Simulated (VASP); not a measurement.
# VSe2: the relaxed cell at several levels, part 3 of 4

Aim: relax VSe2 at several levels and hold each cell against experiment. LASPH is on for some levels and off for others; the table marks which. The start is a cell from a database of measured crystal structures.

VASP 6.6.1, plane waves and PAW; the level of theory is named at each step.

Still holding for the runs below: The k-mesh is coarse for a metal.

So far. Step 3 (Relaxation with PBEsol): It ends at 19.05 Å³/atom, -4.4 % from the start, with -0.02 GPa left. The conventional cell has a = 3.277 and c = 6.145 Å. The moments are lost on the way, which shrinks a magnet's cell; a magnetic solution may have been missed. Step 4 (Relaxation with r2SCAN): It ends at 21.51 Å³/atom, +7.9 % from the start, with 0.03 GPa left. The conventional cell has a = 3.423 and c = 6.359 Å. The largest moment is 1.33 μB.

The database entry behind the starting cell differs from later determinations by our own check (c about 0.5 % long), so it need not match the best structure at ambient conditions.

## 5. Relaxation with r2SCAN + rVV10

This step: r2SCAN with rVV10, spin-polarised from a ferromagnetic start (one magnetic atom a cell); plane waves and PAW (V_sv, Se) (VASP 6.6.1).

LUSE_VDW switches on a nonlocal correlation term for dispersion.

Contents of INCAR:

```
SYSTEM = VSe2
PREC = Accurate
ENCUT = 520
EDIFF = 1E-06
NELM = 100
ISMEAR = -1
SIGMA = 0.05
LREAL = .FALSE.
ALGO = Normal
METAGGA = R2SCAN
LUSE_VDW = .TRUE.
IVDW_NL = 2
BPARAM = 11.95
CPARAM = 0.0093
LASPH = .TRUE.
NBANDS = 20
ISPIN = 2
MAGMOM = 2 0 0
LMAXMIX = 4
LORBIT = 11
LWAVE = .FALSE.
LCHARG = .FALSE.
KPAR = 4
IBRION = 2
NSW = 60
ISIF = 3
EDIFFG = -0.01
```

Contents of POSCAR:

```
VSe2
1.0
    3.3550000000      0.0000000000      0.0000000000
   -1.6775000000      2.9055152297      0.0000000000
    0.0000000000      0.0000000000      6.1340000000
V Se
1 2
Direct
    0.0000000000      0.0000000000      0.0000000000
    0.3333333333      0.6666666667      0.2500000000
    0.6666666667      0.3333333333      0.7500000000
```

Contents of KPOINTS:

```
Automatic mesh
0
Gamma
9 9 5
0 0 0
```

PAW data sets: V_sv and Se (PBE family, release 64).

Started as:

```console
$ mpirun -np 4 vasp_std
```

What it wrote:

```text
[banner, memory and clock lines left out]
running    4 mpi-ranks, on    1 nodes
[...]
|                                                                             |
|               ----> ADVICE to this user running VASP <----                  |
|                                                                             |
|     You have switched on vdW-DFT.                                           |
|     This routine was written and supplied by Jiri Klimes. We recommend      |
|     that you carefully read and cite the following publications:            |
|       J. Klimes, D.R. Bowler, A. Michelides                                 |
|          J. Phys.: Cond Matt. 22 022201 (2010)                              |
|       J. Klimes, D.R. Bowler, A. Michelides                                 |
|          Phys. Rev. B. 83, 195131 (2011)                                    |
|     and references therein.                                                 |
|                                                                             |

[...]
DAV:  19    -0.446800646798E+02    0.13112E-06   -0.14038E-06  2228   0.646E-03
Total rVV10 correction in eV:      0.5546612    27.7429769
Total rVV10 correction in eV:      0.5546612    27.7429769
Total rVV10 correction in eV:      0.5546612    27.7429769
Total rVV10 correction in eV:      0.5546612    27.7429769
Total rVV10 correction in eV:      0.5546613    27.7429769
Total rVV10 correction in eV:      0.5546613    27.7429769
Total rVV10 correction in eV:      0.5546613    27.7429769
Total rVV10 correction in eV:      0.5546613    27.7429769
   1 F= -.44680065E+02 E0= -.44674391E+02  d E =-.446801E+02  mag=     1.0402
[... from here on, the cycles between the ionic steps are left out ...]
   2 F= -.44685511E+02 E0= -.44678591E+02  d E =-.544657E-02  mag=     1.0724
   3 F= -.44698832E+02 E0= -.44692511E+02  d E =-.187676E-01  mag=     1.0622
   4 F= -.44701949E+02 E0= -.44695701E+02  d E =-.311668E-02  mag=     1.0587
   5 F= -.44702433E+02 E0= -.44696217E+02  d E =-.360071E-02  mag=     1.0573
   6 F= -.44702435E+02 E0= -.44696216E+02  d E =-.360251E-02  mag=     1.0572
   7 F= -.44702430E+02 E0= -.44696247E+02  d E =0.436691E-05  mag=     1.0569
   8 F= -.44702446E+02 E0= -.44696241E+02  d E =-.115886E-04  mag=     1.0571
[...]
reached required accuracy - stopping structural energy minimisation
```

Wall time 9.8 min (4 MPI ranks of Intel Xeon 6975P-C (Granite Rapids), shared host); peak memory 1.8 GiB; 39 min of CPU time.

Parts of OUTCAR (step 5):

```text
  Total       -0.0055557     -0.0055557     -0.0072257      0.0000000      0.0000000      0.0000000
  in kB       -0.1438217     -0.1438217     -0.1870540      0.0000000      0.0000000      0.0000000
  external PRESSURE =      -0.1582324 kB  Pullay stress =       0.0000000 kB

 POSITION                                       TOTAL-FORCE (eV/Angst)
 -----------------------------------------------------------------------------------
      0.00000      0.00000      0.00000         0.000000     -0.000000      0.000000
     -0.00000      1.97127      1.53061        -0.000000      0.000000      0.000814
      1.70717      0.98563      4.59966         0.000000     -0.000000     -0.000814
 -----------------------------------------------------------------------------------
    total drift:                               -0.000000      0.000000      0.000000

  FREE ENERGIE OF THE ION-ELECTRON SYSTEM (eV)
  ---------------------------------------------------
  free  energy   TOTEN  =       -44.7024463746 eV

  energy  without entropy=      -44.6900351501  energy(sigma->0) =      -44.69624076

 magnetization (x)
# of ion       s       p       d       tot
------------------------------------------
    1        0.022   0.010   1.289   1.320
    2       -0.002  -0.152   0.007  -0.147
    3       -0.002  -0.152   0.007  -0.147
--------------------------------------------------
tot          0.019  -0.295   1.303   1.027

[... 2 parts as in an earlier step ...]

[... 2 further parts left out ...]
[key lines of the parts left out:]
E-fermi :   4.8790
```

Relaxation path:

```tsv
step	energy less that of the first step (eV)	largest force (eV/Å)	pressure (GPa)	volume (Å³)
1	0.0000	0.2274	3.06	59.79
2	-0.0054	0.4045	-2.40	63.14
3	-0.0188	0.1311	-0.02	61.59
4	-0.0219	0.0529	-0.06	61.80
5	-0.0224	0.0094	-0.07	61.92
6	-0.0224	0.0069	-0.07	61.93
7	-0.0224	0.0103	0.06	61.84
8	-0.0224	0.0008	-0.02	61.89
```

```tsv
conventional cell, symmetrised	before	after	change
a (Å)	3.355	3.414	+1.8 %
b (Å)	3.355	3.414	+1.8 %
c (Å)	6.134	6.130	-0.1 %
volume (Å³/atom)	19.93	20.63	+3.5 %
```

Final coordinates:

```xyz
3
Lattice="3.4143 0.0000 0.0000 -1.7072 2.9569 0.0000 0.0000 0.0000 6.1303" Properties=species:S:1:pos:R:3 pbc="T T T"
V     0.0000    0.0000    0.0000
Se    0.0000    1.9713    1.5306
Se    1.7072    0.9856    4.5997
```

It ends at 20.63 Å³/atom, +3.5 % from the start, with -0.02 GPa left. The conventional cell has a = 3.414 and c = 6.130 Å. The largest moment is 1.32 μB. Against plain r2SCAN, the dispersion term moves a by -0.3 % and c by -3.6 %.

## 6. Relaxation with BLYP + D3(BJ)

This step: BLYP with D3(BJ), spin-polarised from a ferromagnetic start (one magnetic atom a cell); plane waves and PAW (V_sv, Se) (VASP 6.6.1).

BLYP comes from molecular chemistry and underbinds dense solids. A dispersion term adds the long-range attraction that semilocal functionals lack. D3 with Becke-Johnson damping keeps a finite attraction at short range.

INCAR, as its differences from that of step 5:

```diff
@@ -9,8 +9,12 @@
 ALGO = Normal
-METAGGA = R2SCAN
-LUSE_VDW = .TRUE.
-IVDW_NL = 2
-BPARAM = 11.95
-CPARAM = 0.0093
-LASPH = .TRUE.
+GGA = B5
+ALDAX = 1
+AGGAX = 1
+AGGAC = 1
+ALDAC = 0
+IVDW = 12
+VDW_S6 = 1
+VDW_S8 = 2.6996
+VDW_A1 = 0.4298
+VDW_A2 = 4.2359
 NBANDS = 20
```

POSCAR is that of step 5.

KPOINTS is that of step 5.

Started as:

```console
$ mpirun -np 4 vasp_std
```

What it wrote:

```text
[banner, memory and clock lines left out]
running    4 mpi-ranks, on    1 nodes
[...]
[... a notice as in an earlier step ...]

 LDA part: xc-table for (Slater(with rela. corr.)+VWN5), standard interpolation
 POSCAR, INCAR and KPOINTS ok, starting setup
[...]
entering main loop
       N       E                     dE             d eps       ncg     rms          rms(c)
DAV:   1     0.200288048160E+03    0.20029E+03   -0.12060E+04  4056   0.117E+03
DAV:   2    -0.672754265147E+01   -0.20702E+03   -0.20080E+03  4308   0.323E+02
DAV:   3    -0.179435339875E+02   -0.11216E+02   -0.11043E+02  4676   0.729E+01
DAV:   4    -0.180861095772E+02   -0.14258E+00   -0.14245E+00  4592   0.848E+00
[...]
DAV:  15    -0.157563174383E+02   -0.84867E-05   -0.43701E-05  4500   0.371E-02    0.208E-02
DAV:  16    -0.157563189051E+02   -0.14669E-05   -0.26352E-05  4536   0.230E-02    0.547E-03
DAV:  17    -0.157563189730E+02   -0.67847E-07   -0.13923E-06  2892   0.693E-03
   1 F= -.18761471E+02 E0= -.18755332E+02  d E =-.187615E+02  mag=     0.6498
[... from here on, the cycles between the ionic steps are left out ...]
   2 F= -.18775883E+02 E0= -.18770108E+02  d E =-.144119E-01  mag=     0.6707
   3 F= -.18776713E+02 E0= -.18770877E+02  d E =-.152417E-01  mag=     0.6664
   4 F= -.18793500E+02 E0= -.18786986E+02  d E =-.167879E-01  mag=     0.6244
   5 F= -.18803362E+02 E0= -.18794787E+02  d E =-.266493E-01  mag=     0.4969
   6 F= -.18803652E+02 E0= -.18795430E+02  d E =-.269398E-01  mag=     0.5232
   7 F= -.18812681E+02 E0= -.18805027E+02  d E =-.902842E-02  mag=     0.5879
   8 F= -.18817680E+02 E0= -.18810861E+02  d E =-.140273E-01  mag=     0.6475
   9 F= -.18817682E+02 E0= -.18810908E+02  d E =-.140296E-01  mag=     0.6493
  10 F= -.18817657E+02 E0= -.18811094E+02  d E =0.249791E-04  mag=     0.6632
  11 F= -.18817799E+02 E0= -.18811133E+02  d E =-.116605E-03  mag=     0.6564
  12 F= -.18817860E+02 E0= -.18811263E+02  d E =-.618029E-04  mag=     0.6606
 trial-energy change:   -0.000062  1 .order   -0.000057   -0.000155    0.000042
 step:   1.1811(harm=  1.1466)  dis= 0.00221  next Energy=   -18.817864 (dE=-0.657E-04)
 reached required accuracy - stopping structural energy minimisation
```

Elapsed: 2.6 min, on 4 MPI ranks; peak memory 1.2 GiB; 11 min of CPU time.

OUTCAR, selected parts (step 6):

```text
 Edisp (eV)   -3.18601

 Edisp (eV)   -3.18166

  Total      -0.01294    -0.01294     0.00609    -0.00000     0.00000     0.00000
  in kB      -0.36609    -0.36609     0.17239    -0.00000     0.00000     0.00000
  external pressure =       -0.19 kB  Pullay stress =        0.00 kB

 POSITION                                       TOTAL-FORCE (eV/Angst)
 -----------------------------------------------------------------------------------
      0.00000      0.00000      0.00000         0.000000      0.000000      0.000000
     -0.00000      1.93748      1.55440        -0.000000      0.000000      0.004156
      1.67791      0.96874      4.25054         0.000000     -0.000000     -0.004156
 -----------------------------------------------------------------------------------
    total drift:                               -0.000000     -0.000000      0.000000

  FREE ENERGIE OF THE ION-ELECTRON SYSTEM (eV)
  ---------------------------------------------------
  free  energy   TOTEN  =       -18.8178603948 eV

  energy  without entropy=      -18.8046654062  energy(sigma->0) =      -18.81126290

 magnetization (x)
# of ion       s       p       d       tot
------------------------------------------
    1        0.008   0.004   0.677   0.689
    2       -0.000  -0.042   0.004  -0.038
    3       -0.000  -0.042   0.004  -0.038
--------------------------------------------------
tot          0.008  -0.079   0.684   0.613

[... 2 parts as in an earlier step ...]

[... 2 further parts left out ...]
[key lines of the parts left out:]
E-fermi :   6.5450
```

Spin moment in the PAW sphere by atom:

```tsv
atom	spin moment in the PAW sphere (μB)
V1	0.689
Se2	-0.038
Se3	-0.038
```

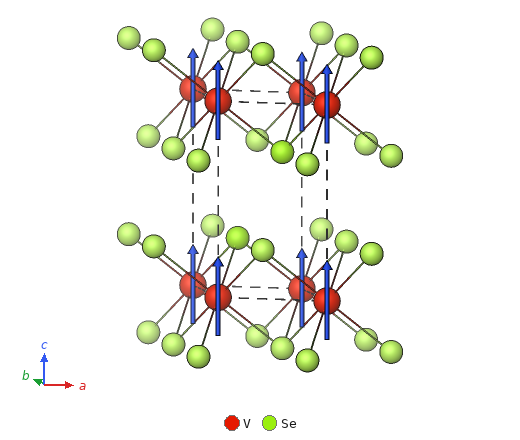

Spin moment in the PAW sphere as arrows, the longest 0.689 μB. Up and down stand for the sign. Arrows give size and sign along the axis of quantisation, drawn up and down the page. Some periodic images of atoms are drawn too.

It ends at 18.87 Å³/atom, -5.3 % from the start, with -0.02 GPa left. The conventional cell has a = 3.356 and c = 5.805 Å. The largest moment is 0.69 μB.

## 7. Relaxation with AM05

This step: AM05, spin-polarised from a ferromagnetic start (one magnetic atom a cell); plane waves and PAW (V_sv, Se) (VASP 6.6.1).

AM05 is built from the electron gas and the surface model, and does well on lattice constants.

INCAR, as its differences from that of step 6:

```diff
@@ -9,12 +9,3 @@
 ALGO = Normal
-GGA = B5
-ALDAX = 1
-AGGAX = 1
-AGGAC = 1
-ALDAC = 0
-IVDW = 12
-VDW_S6 = 1
-VDW_S8 = 2.6996
-VDW_A1 = 0.4298
-VDW_A2 = 4.2359
+GGA = AM
 NBANDS = 20
```

POSCAR is that of step 6.

KPOINTS is that of step 6.

Started as:

```console
$ mpirun -np 4 vasp_std
```

What it wrote:

```text
[... set-up lines as in an earlier step ...]
 entering main loop
       N       E                     dE             d eps       ncg     rms          rms(c)
DAV:   1     0.195622794322E+03    0.19562E+03   -0.11995E+04  4048   0.117E+03
DAV:   2    -0.987189321459E+01   -0.20549E+03   -0.19931E+03  4288   0.322E+02
DAV:   3    -0.210346023405E+02   -0.11163E+02   -0.10963E+02  4736   0.725E+01
DAV:   4    -0.211820552946E+02   -0.14745E+00   -0.14732E+00  4556   0.846E+00
[...]
DAV:  16    -0.186817094482E+02   -0.54721E-04   -0.39648E-04  4604   0.842E-02    0.145E-02
DAV:  17    -0.186817150133E+02   -0.55651E-05   -0.36763E-05  4672   0.291E-02    0.705E-03
DAV:  18    -0.186817157561E+02   -0.74283E-06   -0.10617E-06  2780   0.617E-03
   1 F= -.18681716E+02 E0= -.18673647E+02  d E =-.186817E+02  mag=     0.5221
[... from here on, the cycles between the ionic steps are left out ...]
   2 F= -.18710926E+02 E0= -.18700086E+02  d E =-.292105E-01  mag=     0.0041
   3 F= -.18713193E+02 E0= -.18702499E+02  d E =-.314771E-01  mag=     0.0024
[...]
9 F= -.18717967E+02 E0= -.18706488E+02  d E =0.269510E-04  mag=     0.0034
  10 F= -.18718749E+02 E0= -.18707448E+02  d E =-.755129E-03  mag=     0.0040
  11 F= -.18718816E+02 E0= -.18707562E+02  d E =-.822041E-03  mag=     0.0046
  12 F= -.18718916E+02 E0= -.18707654E+02  d E =-.996156E-04  mag=     0.0052
  13 F= -.18719181E+02 E0= -.18707896E+02  d E =-.364995E-03  mag=     0.0058
  14 F= -.18719558E+02 E0= -.18708220E+02  d E =-.741400E-03  mag=     0.0071
  15 F= -.18719691E+02 E0= -.18708246E+02  d E =-.875097E-03  mag=     0.0089
  16 F= -.18719738E+02 E0= -.18708331E+02  d E =-.921587E-03  mag=     0.0112
  17 F= -.18720200E+02 E0= -.18708717E+02  d E =-.461941E-03  mag=     0.0141
  18 F= -.18721135E+02 E0= -.18709419E+02  d E =-.139767E-02  mag=     0.0227
  19 F= -.18721052E+02 E0= -.18708821E+02  d E =-.131405E-02  mag=    -0.0003
  20 F= -.18721395E+02 E0= -.18709423E+02  d E =-.165707E-02  mag=    -0.0006
  21 F= -.18721395E+02 E0= -.18709442E+02  d E =-.165740E-02  mag=    -0.0010
  22 F= -.18721424E+02 E0= -.18709458E+02  d E =-.291167E-04  mag=    -0.0014
 trial-energy change:   -0.000029  1 .order   -0.000028   -0.000046   -0.000009
 step:   0.8781(harm=  0.8781)  dis= 0.00210  next Energy=   -18.721424 (dE=-0.288E-04)
 reached required accuracy - stopping structural energy minimisation
```

It took 3.5 min on 4 MPI ranks; peak memory 1.2 GiB; 14 min of CPU time.

OUTCAR, selected parts (step 7):

```text
  Total        0.0092879      0.0092879     -0.0104029      0.0000000      0.0000000      0.0000000
  in kB        0.2499086      0.2499086     -0.2799101      0.0000000      0.0000000      0.0000000
  external PRESSURE =       0.0733023 kB  Pullay stress =       0.0000000 kB

 POSITION                                       TOTAL-FORCE (eV/Angst)
 -----------------------------------------------------------------------------------
      3.26479     -0.00000      0.00000        -0.000000     -0.000000      0.000000
     -0.00000      1.88492      1.57587        -0.000000     -0.000000     -0.006324
      1.63239      0.94246      4.87480         0.000000      0.000000      0.006324
 -----------------------------------------------------------------------------------
    total drift:                                0.000000     -0.000000     -0.000000

  FREE ENERGIE OF THE ION-ELECTRON SYSTEM (eV)
  ---------------------------------------------------
  free  energy   TOTEN  =       -18.7214243436 eV

  energy  without entropy=      -18.6974906738  energy(sigma->0) =      -18.70945751

 magnetization (x)
# of ion       s       p       d       tot
------------------------------------------
    1       -0.000  -0.000  -0.001  -0.001
    2       -0.000   0.000  -0.000   0.000
    3       -0.000   0.000  -0.000   0.000
--------------------------------------------------
tot         -0.000   0.000  -0.001  -0.001

[... 2 parts as in an earlier step ...]

[... 2 further parts left out ...]
[key lines of the parts left out:]
E-fermi :   5.4128
```

The bonds form layers, held to each other by dispersion, which AM05 lacks, so the spacing between them is unreliable.

Spin moment in the PAW sphere by atom:

```tsv
atom	spin moment in the PAW sphere (μB)
V1	-0.0010
Se2	0.0000
Se3	0.0000
```

It ends at 19.85 Å³/atom, -0.4 % from the start, with 0.01 GPa left. The conventional cell has a = 3.265 and c = 6.451 Å. The moments are lost on the way, which shrinks a magnet's cell; a magnetic solution may have been missed.

[end of part 3 of 4]

[Lines on the potential files, build, host, timing and source positions are cut from VASP's logs without a mark.]

[Logs are printed without paths, hosts, clocks, repeated set-up lines and the standing remarks that a program may print on its own settings, such as how far it seeks lower states.]

[Hosts, paths, dates, database ids (printed as entryN), source tags and the programs' standing remarks are cut or masked in the printed files.]

[A measured line is paired with the nearest computed mode of its activity, which favours agreement.]

[In band tables of VASP the shares of atoms and orbitals are scaled to a sum of 1 inside the atoms' spheres.]
